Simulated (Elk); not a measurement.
**AgBr: optical spectrum from first principles**

Aim: the dielectric function of AgBr, and the optical constants that follow from it. The cell comes from an older database entry, whose edges can differ from later determinations, mostly by under a per cent.

Program: Elk 11.2.3 (patched build). Level of theory: DFT, PBEsol, all-electron APW+lo, Dirac cores, scalar-relativistic bands, independent-particle optical response without local fields. Results are calculated unless marked as measured.

The database entry behind the starting cell differs from later determinations by our own check (about 0.6 % short of the room-temperature cell), so it need not match the best structure at ambient conditions.

## (1) Set-up

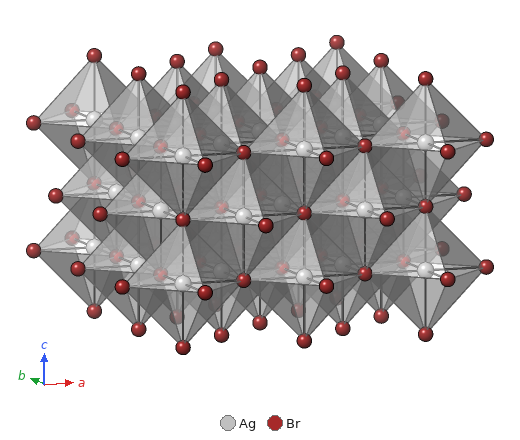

The starting structure, seen slightly off an axis (silver light grey, bromine red). 2×2×1 cells are drawn. This picture shows the conventional cell, with its axes. Some periodic images of atoms are drawn too.

## (2) Ground state

First the ground state: is it a metal or has it a gap?

This step: DFT, PBEsol, all-electron APW+lo, Dirac cores, scalar-relativistic bands, ground state (Elk 11.2.3 (patched build)).

The input, elk.in:

```
tasks
  0
  120

xctype
  22

nempty
  8

lorbcnd
  .true.

rgkmax
  7.0

swidth
  0.0018375

maxscl
  100

epsengy
  1e-05

sppath
  './'

avec
  0.0000000000 5.4237974366 5.4237974366
  5.4237974366 0.0000000000 5.4237974366
  5.4237974366 5.4237974366 0.0000000000

atoms
  2
  'Ag.in'
  1
  0.0000000000 0.0000000000 0.0000000000   0.000 0.000 0.000
  'Br.in'
  1
  0.5000000000 0.5000000000 0.5000000000   0.000 0.000 0.000

ngridk
  8 8 8

vkloff
  0.0500 0.1500 0.2500
```

Command:

```sh
$ OMP_NUM_THREADS=2 elk
```

Numbers of over 12 decimals in the logs are rounded to 6 here.

What it wrote:

```text
┌─────────────────────────┐
│ Elk code version 11.2.3 │
└─────────────────────────┘

All units are atomic (Hartree, Bohr, etc.)

┌─────────────────────────────────────────────────┐
│ Ground-state run starting from atomic densities │
└─────────────────────────────────────────────────┘

Lattice vectors :
   0.000000000       5.423797437       5.423797437
   5.423797437       0.000000000       5.423797437
   5.423797437       5.423797437       0.000000000

Reciprocal lattice vectors :
 -0.5792238169      0.5792238169      0.5792238169
  0.5792238169     -0.5792238169      0.5792238169
  0.5792238169      0.5792238169     -0.5792238169

Unit cell volume      :    319.1099752
Brillouin zone volume :   0.7773188955

Muffin-tin inner radius fraction :   0.1000000000E-01

Nuclei treated as point charges

Species : 1 (Ag)
 parameters loaded from : Ag.in
 name : silver
 nuclear charge    :   -47.00000000
 electronic charge :    47.00000000
 atomic mass :    196631.6998
 muffin-tin radius :    2.600000000
 number of radial points in muffin-tin :   1193
 inner part over the whole radius :   0.9869554211E-02
 number on inner part of muffin-tin    :    849
 approximate nuclear radius :   0.8648227117E-04
 number of mesh points to nuclear radius :    425
 atomic positions (lattice), magnetic fields (Cartesian) :
  1 :   0.00000000  0.00000000  0.00000000    0.00000000  0.00000000  0.00000000

Species : 2 (Br)
 parameters loaded from : Br.in
 name : bromine
 nuclear charge    :   -35.00000000
 electronic charge :    35.00000000
 atomic mass :    145656.0816
 muffin-tin radius :    2.400000000
 number of radial points in muffin-tin :    993
 inner part over the whole radius :   0.9934012010E-02
 number on inner part of muffin-tin    :    703
 approximate nuclear radius :   0.7858070945E-04
 number of mesh points to nuclear radius :    344
 atomic positions (lattice), magnetic fields (Cartesian) :
  1 :   0.50000000  0.50000000  0.50000000    0.00000000  0.00000000  0.00000000

Total number of atoms per unit cell :    2
Total muffin-tin volume :    131.5280124
 ratio of muffin-tin to unit cell volume :   0.4121714226

Spin treatment :
 spin-unpolarised

Number of Bravais lattice symmetries :   48
Number of crystal symmetries         :   48
Crystal has inversion symmetry
Real symmetric eigensolver will be used

k-point grid :      8     8     8
k-point offset :   0.5000000000E-01  0.1500000000      0.2500000000
k-point set is reduced with full crystal symmetry group
Total number of k-points :      512

Muffin-tin radius times maximum |G+k| :    7.000000000
 using average radius
Maximum |G+k| for APW functions       :    2.800000000
Maximum (1/2)|G+k|²                   :    3.920000000
Maximum |G| for potential and density :    12.00000000
Constant for pseudocharge density :    8
 order of it for each species :   15  15
 order of it for pair densities of each species (exact exchange by exxq0 0: 15) :   11   9
Radial integration step length :    1

G-vector grid sizes :     30    30    30
Number of G-vectors :     9377

Maximum angular momentum used for
 APW functions            :    8
 outer part of muffin-tin :    6
 inner part of muffin-tin :    2

Total nuclear charge    :   -82.00000000
Total core charge       :    46.00000000
Total valence charge    :    36.00000000
Total excess charge     :    0.000000000
Total electronic charge :    82.00000000

Effective Wigner radius, rₛ :   0.9757666550

Number of empty states         :     16
Total number of valence states :     35
Total number of core states    :     46

Conduction state local-orbitals added automatically
Third-order local-orbitals added for an l without core states : F
Total number of local-orbitals :    131

Exchange-correlation functional :     22     0     0
 PBEsol, Phys. Rev. Lett. 100, 136406 (2008)
 gradient requirement :    1
 generalised gradient approximation (GGA)

Smearing type :    3
 Fermi-Dirac
Smearing width :   0.1837500000E-02
Effective electronic temperature (K) :    580.2366081

Mixing type :    3
 Broyden mixing, J. Phys. A: Math. Gen. 17, L317 (1984)

Kohn-Sham potential initialised from atomic data

┌──────────────────────────────┐
│ Self-consistent loop started │
└──────────────────────────────┘

┌─────────────────┐
│ Loop number : 1 │
└─────────────────┘

Energies :
 Fermi                       :     0.19548669871087E-01
 sum of occupied eigenvalues :     -4706.4786722348
 electron kinetic            :      8228.8784976088
 core electron kinetic       :      7796.8309203407
 Coulomb                     :     -15911.607333127
 Coulomb potential           :     -12618.913584356
 nuclear-nuclear             :     -890.96420831006
 electron-nuclear            :     -17442.738277519
 Hartree                     :      2422.0951527019
 Madelung                    :     -9602.1505409493
 xc potential                :     -316.44358548773
 exchange                    :     -232.57153826646
 correlation                 :     -4.804718
 electron entropic           :    -0.12080784781576E-04
 total energy                :     -7920.1051042192

Density of states at Fermi energy :   0.7160751697
 (states/Hartree/unit cell)

Estimated indirect band gap :   0.1093355718E-01
 from k-point 257 to k-point 1
Estimated direct band gap   :   0.9314250230E-01
 at k-point 1

Charges :
 core                        :    46.00000000
 valence                     :    36.00000000
 interstitial                :    2.818130905
 muffin-tins (core leakage)
  species : 1 (Ag)
   atom 1                    :    45.68060118     ( -0.3322331636E-06)
  species : 2 (Br)
   atom 1                    :    33.50126791     (  0.2322203084E-04)
 total in muffin-tins        :    79.18186910
 total calculated charge     :    81.99984979
 total charge                :    82.00000000
 error                       :   0.1502104889E-03

┌─────────────────┐
│ Loop number : 2 │
└─────────────────┘

Energies :
 Fermi                       :     0.20370344109073E-01
 sum of occupied eigenvalues :     -4706.4347798279
 electron kinetic            :      8228.8548785668
 core electron kinetic       :      7796.7830321654
 Coulomb                     :     -15911.659464967
 Coulomb potential           :     -12618.866345809
 nuclear-nuclear             :     -890.96420831006
 electron-nuclear            :     -17442.889680579
 Hartree                     :      2422.1944239219
 Madelung                    :     -9602.2262920629
 xc potential                :     -316.42331258557
 exchange                    :     -232.57517895432
 correlation                 :     -4.804771
 electron entropic           :    -0.11471643441393E-04
 total energy                :     -7920.1845477083

Density of states at Fermi energy :   0.6741250055
 (states/Hartree/unit cell)

Estimated indirect band gap :   0.1120596245E-01
 from k-point 257 to k-point 1
Estimated direct band gap   :   0.9333815188E-01
 at k-point 1

Charges :
 core                        :    46.00000000
 valence                     :    36.00000000
 interstitial                :    2.816908952
 muffin-tins (core leakage)
  species : 1 (Ag)
   atom 1                    :    45.68329715     ( -0.3322344071E-06)
  species : 2 (Br)
   atom 1                    :    33.49979390     (  0.2322238960E-04)
 total in muffin-tins        :    79.18309105
 total calculated charge     :    81.99984983
 total charge                :    82.00000000
 error                       :   0.1501693085E-03

RMS change in Kohn-Sham potential (target) :   0.1187175042     (  0.1000000000E-05)
Absolute change in total energy (target)   :   0.7944348910E-01 (  0.1000000000E-04)

[... 12 loops left out ...]

┌──────────────────┐
│ Loop number : 15 │
└──────────────────┘

Energies :
 Fermi                       :     0.129082
 sum of occupied eigenvalues :     -4698.2659172397
 electron kinetic            :      8230.8167964706
 core electron kinetic       :      7796.8868924317
 Coulomb                     :     -15913.055523822
 Coulomb potential           :     -12617.091380636
 nuclear-nuclear             :     -890.96420831006
 electron-nuclear            :     -17447.448778156
 Hartree                     :      2425.3574626447
 Madelung                    :     -9604.5098335038
 xc potential                :     -311.99133307478
 exchange                    :     -232.69047894989
 correlation                 :     -4.806405
 electron entropic           :    -0.17999285828060E-05
 total energy                :     -7919.7356128205

Density of states at Fermi energy :   0.7656131964E-01
 (states/Hartree/unit cell)

Estimated indirect band gap :   0.1978163672E-01
 from k-point 257 to k-point 1
Estimated direct band gap   :   0.9017653440E-01
 at k-point 1

Charges :
 core                        :    46.00000000
 valence                     :    36.00000000
 interstitial                :    2.763866033
 muffin-tins (core leakage)
  species : 1 (Ag)
   atom 1                    :    45.78653111     ( -0.3322570379E-06)
  species : 2 (Br)
   atom 1                    :    33.44960285     (  0.2301292703E-04)
 total in muffin-tins        :    79.23613397
 total calculated charge     :    81.99984998
 total charge                :    82.00000000
 error                       :   0.1500249576E-03

RMS change in Kohn-Sham potential (target) :   0.2101937476E-07 (  0.1000000000E-05)
Absolute change in total energy (target)   :   0.6943204426E-05 (  0.1000000000E-04)

Convergence targets achieved

┌──────────────────┐
│ Loop number : 16 │
└──────────────────┘

Energies :
 Fermi                       :     0.129082
 sum of occupied eigenvalues :     -4698.2659180301
 electron kinetic            :      8230.8167954988
 core electron kinetic       :      7796.8868924980
 Coulomb                     :     -15913.055523780
 Coulomb potential           :     -12617.091380659
 nuclear-nuclear             :     -890.96420831006
 electron-nuclear            :     -17447.448778144
 Hartree                     :      2425.3574626743
 Madelung                    :     -9604.5098334500
 xc potential                :     -311.99133286988
 exchange                    :     -232.69047895397
 correlation                 :     -4.806405
 electron entropic           :    -0.17999303550330E-05
 total energy                :     -7919.7356137549

Density of states at Fermi energy :   0.7656140688E-01
 (states/Hartree/unit cell)

Estimated indirect band gap :   0.1978163246E-01
 from k-point 257 to k-point 1
Estimated direct band gap   :   0.9017652332E-01
 at k-point 1

Charges :
 core                        :    46.00000000
 valence                     :    36.00000000
 interstitial                :    2.763866008
 muffin-tins (core leakage)
  species : 1 (Ag)
   atom 1                    :    45.78653114     ( -0.3322562101E-06)
  species : 2 (Br)
   atom 1                    :    33.44960285     (  0.2301292750E-04)
 total in muffin-tins        :    79.23613399
 total calculated charge     :    81.99984998
 total charge                :    82.00000000
 error                       :   0.1500249581E-03

┌──────────────────────────────┐
│ Self-consistent loop stopped │
└──────────────────────────────┘

Wrote STATE.OUT
```

The job ended after 1.9 min (2 threads of Arm Neoverse V2, shared host; peak memory 0.18 GiB; 3.8 min of CPU time).

Numbers from this step:

```
total energy           : -7920 Ha
Fermi energy           : 3.512 eV
DOS at the Fermi level : 0.002814 states/eV/cell
gap on the k-mesh      : 0.5383 eV
direct gap on the mesh : 2.454 eV
```

There is a gap, 0.54 eV on this mesh (points off the mesh can give less), so no carriers' term is needed.

## (3) Independent particles

With the density converged, the vertical transitions are summed over the zone.

This step: DFT, PBEsol, all-electron APW+lo, Dirac cores, scalar-relativistic bands, independent-particle optical response without local fields (Elk 11.2.3 (patched build)).

elk.in, as its differences from that of step 2:

```diff
@@ -1,4 +1,6 @@
 tasks
-  0
-  120
+  121
+
+optcomp
+  1 1
 
@@ -17,9 +19,7 @@
 swidth
-  0.0018375
+  0.0110248
 
-maxscl
-  100
-
-epsengy
-  1e-05
+wplot
+  400 100 0
+  0.0 0.55124
```

Command:

```sh
$ OMP_NUM_THREADS=2 elk
```

What it wrote:

```text
┌─────────────────────────────────┐
│ Elk code version 11.2.3 started │
└─────────────────────────────────┘

Info(readinput): the functional depends on the density's gradient
 muffin-tin radial points multiplied by    2.00000
 (not where nrmtscf is given)

┌────────────────────┐
│ Current task : 121 │
└────────────────────┘

Info(dielectric):
 dielectric tensor written to EPSILON_ij.OUT
 optical conductivity written to SIGMA_ij.OUT
 for components
  i = 1, j = 1

┌──────────────────┐
│ Elk code stopped │
└──────────────────┘
```

The job ended after 1.4 s (2 threads; peak memory 0.04 GiB).

This step gave:

```
electronic dielectric constant ε∞, mean over x, y and z (by symmetry where fewer were run) : 6.536
```

Sum at mesh points, not converged in k; values under the direct gap are tails of Lorentzian lines. Im ε, E ∥ x against photon energy; read off at these points:

| photon energy (eV) | Im ε, E ∥ x |
| --- | --- |
| 0.0 | 0 |
| 1.0 | 0.165 |
| 2.0 | 0.608 |
| 3.0 | 3.10 |
| 4.0 | 8.09 |
| 4.4 | 9.66 |
| 5.0 | 6.21 |
| 6.0 | 4.55 |
| 7.0 | 3.96 |
| 8.0 | 4.72 |
| 9.0 | 3.84 |
| 10.0 | 3.59 |
| 11.0 | 2.83 |
| 12.0 | 2.10 |
| 13.0 | 1.21 |
| 14.0 | 1.09 |

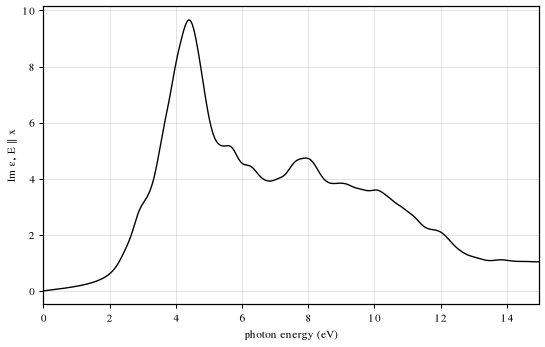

Im ε, E ∥ x against photon energy.

Sum at mesh points, not converged in k. Table of reflectivity at normal incidence, E ∥ x by photon energy; read off at these points:

| photon energy (eV) | reflectivity at normal incidence, E ∥ x (%) |
| --- | --- |
| 0.0 | 19.2 |
| 1.0 | 19.8 |
| 2.0 | 22.4 |
| 3.0 | 26.5 |
| 4.0 | 33.1 |
| 4.5 | 36.1 |
| 5.0 | 30.9 |
| 6.0 | 24.0 |
| 7.0 | 20.7 |
| 8.0 | 26.2 |
| 8.2 | 26.8 |
| 9.0 | 24.6 |
| 10.0 | 26.4 |
| 11.0 | 30.3 |
| 12.0 | 31.0 |
| 12.4 | 33.7 |
| 13.0 | 28.2 |
| 14.0 | 18.5 |

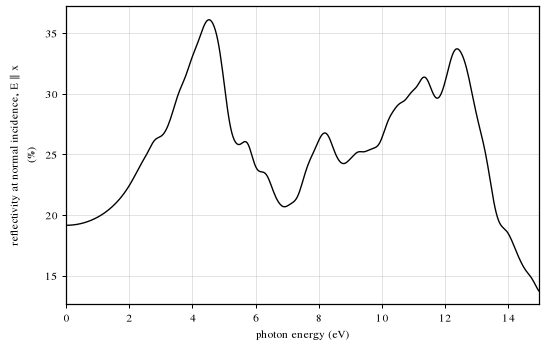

Reflectivity at normal incidence, E ∥ x against photon energy.

Sum at mesh points, not converged in k; values under the direct gap are tails of Lorentzian lines. Loss function −Im 1/ε at q → 0, E ∥ x against energy loss; read off at these points:

| energy loss (eV) | loss function −Im 1/ε at q → 0, E ∥ x |
| --- | --- |
| 0 | 0 |
| 2 | 0.00994 |
| 4 | 0.0625 |
| 6 | 0.198 |
| 8 | 0.203 |
| 10 | 0.278 |
| 12 | 0.418 |
| 14 | 0.915 |

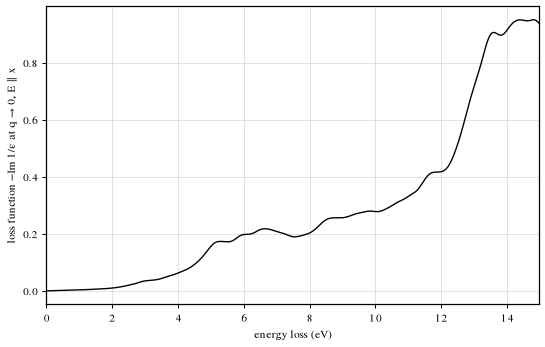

Loss function −Im 1/ε at q → 0, E ∥ x, plotted against energy loss.

At chosen wavelengths:

| wavelength (nm) | n | k | R (%) | 1/α |
| --- | --- | --- | --- | --- |
| 800 | 2.68 | 0.061 | 20.9 | 1.1 µm |
| 633 | 2.78 | 0.102 | 22.3 | 492 nm |
| 450 | 3.02 | 0.391 | 26.0 | 91 nm |
| 405 | 3.03 | 0.530 | 26.6 | 61 nm |
| 365 | 3.14 | 0.688 | 28.7 | 42 nm |
| 248 | 1.93 | 1.611 | 31.0 | 12 nm |
| 193 | 1.72 | 1.235 | 22.9 | 12 nm |

Below the direct gap, k and the depth come from the tails of the Lorentzian lines, not from transitions.

Rows near the edge hang on the gap, which this functional as a rule makes too small, and phonon-assisted absorption is left out.

## (4) What came out

| Item | Value |
| --- | --- |
| electronic dielectric constant ε∞, mean over x, y and z (by symmetry where fewer were run) (independent particles) | 6.54 |

In words: At this level (PBEsol, independent particles) AgBr has ε∞ = 6.54 and n = 2.59 at 1550 nm. On the mesh the gap is 0.54 eV and the least direct gap 2.45 eV, so on this mesh the band edges lie at different points. Excitons and phonon-assisted transitions are missing, and so are local fields; PBEsol gaps are as a rule too small, which pulls the onset down and ε∞ up. The sum runs over mesh points 0.24 Å⁻¹ apart with no interpolation, so peaks are partly noise of the mesh and static values carry its error. The mesh is shifted off Γ, so gaps read from it can miss the band edges. Besides steps told in other documents, this task had 1 step that the program refused or didn't finish; those not told in a step above aren't shown.

[Machine, clock and banner lines and Python warnings are left out of the logs.]

[Logs are printed without paths, hosts, clocks, repeated set-up lines and the standing remarks that a program may print on its own settings, such as how far it seeks lower states.]

[Hosts, paths, dates, database ids (printed as entryN), source tags and the programs' standing remarks are cut or masked in the printed files.]
